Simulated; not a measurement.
# Run report: HfN, single-point calculation

- system: HfN (Fm-3m, 2 atoms in the cell)
- method: DFT, r2SCAN, plane waves, PAW, no spin polarisation

The structure derives from a Materials Project entry. Some settings of this run were made unusual or wrong on purpose. Figures and captions count atoms from 1; the log counts them from 0 in places.

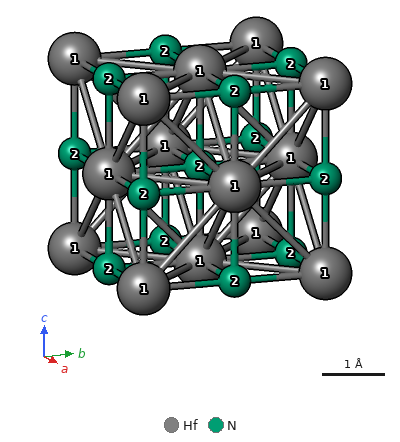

Figure 1. The structure as given in the input (ball-and-stick view of the cell 4 times as large as that of the calculation, set on its symmetry axes, seen slightly off an axis; atoms are numbered from 1 in the order of the input). An atom can appear more than once, as a periodic image. Near neighbours in the periodic cell (some may lie outside the picture): Hf has 12 Hf at 2.24 Å and 6 N at 1.58 Å; N has 6 Hf at 1.58 Å.

What the run reported

| quantity | value |
| --- | --- |
| outcome | converged |
| space group (tolerance 0.01 Å) | Fm-3m (225) |
| electrons treated | 31 |
| free energy | −16071.3186 eV |
| Fermi energy | 67.590 eV |
| gap on the k-point mesh | none (metallic) |
| pressure | 2552.14 GPa |
| largest force (length of the vector) | under 0.001 eV/Å |
| hardware | 1 thread of Intel Xeon (Granite Rapids), 32 GiB of memory available, shared host |
| wall time | 6.4 s |
| peak memory | 0.42 GiB |

Diagnosis

The input was spoiled on purpose: a lattice far too small (`crystal.lattice`). The atoms are squeezed together and the pressure is enormous. The program still converged, but the numbers can't be taken as results for the intended system.

The input
```yaml
crystal:
  lattice:
    - [0.0, 1.58391368, 1.58391368]
    - [1.58391368, 0.0, 1.58391368]
    - [1.58391368, 1.58391368, 0.0]
  atoms:
    - { symbol: Hf, position: [0.0, 0.0, 0.0] }
    - { symbol: "N", position: [0.5, 0.5, 0.5] }
basis:
  ecutwfc: 500
kpoints:
  mp_grid: { grid: [22, 22, 22] }
hamiltonian:
  xc: r2scan
scf:
  occupations: { method: gaussian, width: 0.1 }
  max_iter: 60
output:
  forces: true
  eigenvalues: true
  stress: true
```

Launch command:
```bash
dft run input.yaml --threads 1 --pin off --max-ram 3072MiB --backend cpu --events-out ev --progress --plain --runs-dir out
```

What the program printed
```
Engine: dft, x86_64-unknown-linux-gnu
Pseudopotentials: kind: paw
Pseudopotential: Hf, paw, valence charge 26, recommended cutoff 500 eV (meta_gga), Hf.paw
Pseudopotential: N, paw, valence charge 5, recommended cutoff 500 eV (meta_gga), N.paw
Functional definition: r2SCAN
  parameter k0 = 0.174
  parameter k1 = 0.065
  parameter a1 = 4.9479
  exchange = r2scan_x(k0 = k0, k1 = k1, a1 = a1)
  correlation = r2scan_c
Crystal: 2 atoms, lattice volume = 7.947 Å³
Basis set: ecut = 500 eV, 181 PW (Γ), exchange–correlation on 72×72×72 points (64 copies of the dense FFT grid, shifted against one another)
Bands: 20, of which v1, the nominal top of the filled ones, is band 16 counted from 1 (15 counted from 0)
Symmetry: 48 space group operations
Space group: Fm-3m (ITA 225), of the structure as read, at distance tolerance 2.0e-5 Å
k-points: 328 of 10648
Non-local potential: Hf, projectors of the file, l = 0: 3, l = 1: 2, l = 2: 2, l = 3: 3
Non-local potential: N, projectors of the file, l = 0: 2, l = 1: 2, l = 2: 1
PAW form: soft (Blöchl's): semilocal exchange-correlation on the pseudo side does not see the compensation charge
PAW frozen core: Hf, regenerated for the run's functional (the file was generated under x = pbe(κ = 0.804, μ = 0.2195149727645171), c = pbe(β = 0.06672455060314922))
PAW frozen core: N, regenerated for the run's functional (the file was generated under x = pbe(κ = 0.804, μ = 0.2195149727645171), c = pbe(β = 0.06672455060314922))
PAW one-centre angular grid: Hf, 974 points (default); XC on 160 Gauss nodes
PAW one-centre angular grid: N, 302 points (default); XC on 160 Gauss nodes
Initial density: superposition of atomic densities (neutral atoms: chi_scale 0, normalization atom), corrected by the library's trained network
Initial wavefunctions: pseudopotential atomic-orbital guess
Functional: x = r2scan, c = r2scan; τ floored in thin density (d = 2e-4 eV/Å³)
SCF iter   1: F=—  HF=-16070.818980 eV  |F-HF|=—  |Δ(HF+E_count)|=         —  Δρ=3.86e-1  dr2=6.43e0  dr2_τ=5.07e0  ethr=1.77e-3  ⟨swp⟩=9.3  Hψ=47875  notcnv=0
preconditioner: auto → none  [metal: Δε(μ)=0.011 eV  Ē_g=35.390 eV  σ=0.100 eV  W_gap=0.06  n_scr=0 (ndim 8)  ℏωp=73.3 eV  f_vac=0.000  D(μ)=0.44/eV (n_scr^D=0)]
SCF iter   2: F=—  HF=-16070.897450 eV  |F-HF|=—  |Δ(HF+E_count)|=   7.85e-2  Δρ=1.17e-1  dr2=4.85e-1  dr2_τ=2.46e-1  ethr=1.77e-3  ⟨swp⟩=5.6  Hψ=20176  notcnv=0  defer=156
SCF iter   3: F=—  HF=-16071.241262 eV  |F-HF|=—  |Δ(HF+E_count)|=   3.44e-1  Δρ=7.38e-2  dr2=2.03e-1  dr2_τ=3.19e-2  ethr=1.57e-3  ⟨swp⟩=5.1  Hψ=17435  notcnv=0  defer=168
SCF iter   4: F=—  HF=-16071.292510 eV  |F-HF|=—  |Δ(HF+E_count)|=   5.12e-2  Δρ=1.98e-2  dr2=8.32e-3  dr2_τ=3.05e-3  ethr=6.56e-4  ⟨swp⟩=4.6  Hψ=17611  notcnv=0  defer=154
SCF iter   5: F=—  HF=-16071.317204 eV  |F-HF|=—  |Δ(HF+E_count)|=   2.47e-2  Δρ=5.56e-3  dr2=8.06e-4  dr2_τ=2.18e-4  ethr=2.68e-5  ⟨swp⟩=2.5  Hψ=14139  notcnv=0  defer=147
SCF iter   6: F=—  HF=-16071.318613 eV  |F-HF|=—  |Δ(HF+E_count)|=   1.41e-3  Δρ=5.05e-4  dr2=7.84e-6  dr2_τ=4.02e-6  ethr=2.60e-6  ⟨swp⟩=2.5  Hψ=13073  notcnv=0  defer=147
SCF iter   7: F=—  HF=-16071.318625 eV  |F-HF|=—  |Δ(HF+E_count)|=   1.22e-5  Δρ=8.92e-5  dr2=2.40e-7  dr2_τ=5.25e-8  ethr=2.53e-8  ⟨swp⟩=3.5  Hψ=15903  notcnv=0  defer=147
SCF iter   8: F=-16071.318625 eV  HF=-16071.318625 eV  |F-HF|=9.77e-9  |Δ(HF+E_count)|=   4.15e-7  Δρ=1.51e-5  dr2=5.92e-9  dr2_τ=4.43e-10  ethr=3.23e-10  ⟨swp⟩=15.7  Hψ=56597  notcnv=0
SCF 1 converged in 8 iterations: F = -16071.318625 eV  dr2 = 5.92e-9
  Residual-converged pass: ⟨swp⟩=1.0  Hψ=7881  notcnv=0  max |occ|·‖R‖ = 4.7e-6 eV (tolerance 6.7e-6 eV)  dr2=5.92e-9  dr2_τ=4.43e-10  dr2_onsite=1.53e-10  max |Δocc| = 2.8e-7
  greatest PAW one-centre occupation: 0.996 electrons in one spin orbital (limit 2), on the Hf atom at site 0 (counted from 0), in its partial waves of l = 0
SCF converged after 8 iterations
Free energy (F): -16071.318625 eV
Harris-Foulkes:  -16071.318625 eV  (|F-HF|=9.77e-9)
Internal energy: -16071.316292 eV  (E = F + TS)
E sigma→0 (E₀):  -16071.317458 eV
Entropy (-TS):   -0.002333 eV (-1.167 meV/atom)
Fermi energy:    67.590382 eV
--- Per-component energies (eV) ---
  E_band       = 1443.437781
  E_kinetic    = 742.161560
  E_local      = -1350.559806  (includes V_loc(G=0)·N_el)
  E_nonlocal   = -1160.127174
  E_hartree    = 1173.919398
  E_xc         = -388.961741
  E_vxc        = -446.248511  (∫ρ·V_xc dr)
  E_paw        = -7139.351071  (= ΣΔE_a)
  E_vpaw       = 1286.465915  (= ΣTr[D̂ρ^β])
  E_aug_tail   = 0.000024  (compensation charges beyond the density's cutoff)
  E_vtau       = 23.907543  (kinetic-family band-sum trace: ∫τ·v_τ [+ j·A + Jᵃ·Aᵃ] dr)
  E_ewald      = -7948.689440
  E_core_change = 0.291957  (= ΣΔE_core)
  E_smearing   = -0.002333  (= −TS)
  E_closure    = 0.000000  (closes the sum)
  Σ components = -16071.318625   (vs F -16071.318625, Δ=0.00e0)
--- Forces (eV/Å), atoms counted from 1 ---
  atom   1  Hf    -0.00000000     0.00000000    -0.00000000
  atom   2  N      0.00000000    -0.00000000     0.00000000
  max |Σ_I F_I| component: 2.30e-30 eV/Å
--- Stress (GPa, compression-positive) ---
     2552.141747      -0.000000       0.000000
        0.000000    2552.141747      -0.000000
        0.000000      -0.000000    2552.141747
  P = ⅓ Tr σ = 2552.1417 GPa (25521.417 kbar)
--- Band table (eV; the first three rows and the last of 328) ---
  k-point 0: bands = ["-3.1036", "35.7803", "35.7803", "35.7803", "47.0646", "51.9117", "51.9117", "51.9117", "52.9425", "55.0000", "55.0000", "55.0000", "62.1385", "62.1385", "62.1385", "64.9853", "64.9853", "64.9853", "70.0493", "70.0493"]
  k-point 1: bands = ["-3.0446", "35.2482", "35.7675", "35.7675", "47.4786", "51.8840", "51.8840", "51.8874", "52.9379", "54.9551", "54.9551", "55.0010", "61.8771", "62.2101", "62.2101", "64.2859", "64.2859", "65.2345", "71.0853", "71.0853"]
  k-point 2: bands = ["-2.8698", "33.8786", "35.7309", "35.7309", "48.4672", "51.8006", "51.8006", "51.8161", "52.9421", "54.8384", "54.8384", "55.0038", "61.3387", "61.7388", "61.7388", "63.7610", "63.7610", "65.7745", "73.2831", "73.2831"]
  k-point 327: bands = ["2.1410", "25.3510", "26.2957", "27.8209", "46.8007", "51.0301", "53.4021", "53.5736", "54.1843", "54.2238", "54.7730", "54.7741", "57.0095", "61.9868", "64.7404", "69.9870", "71.2836", "84.3098", "89.0396", "91.3487"]
```
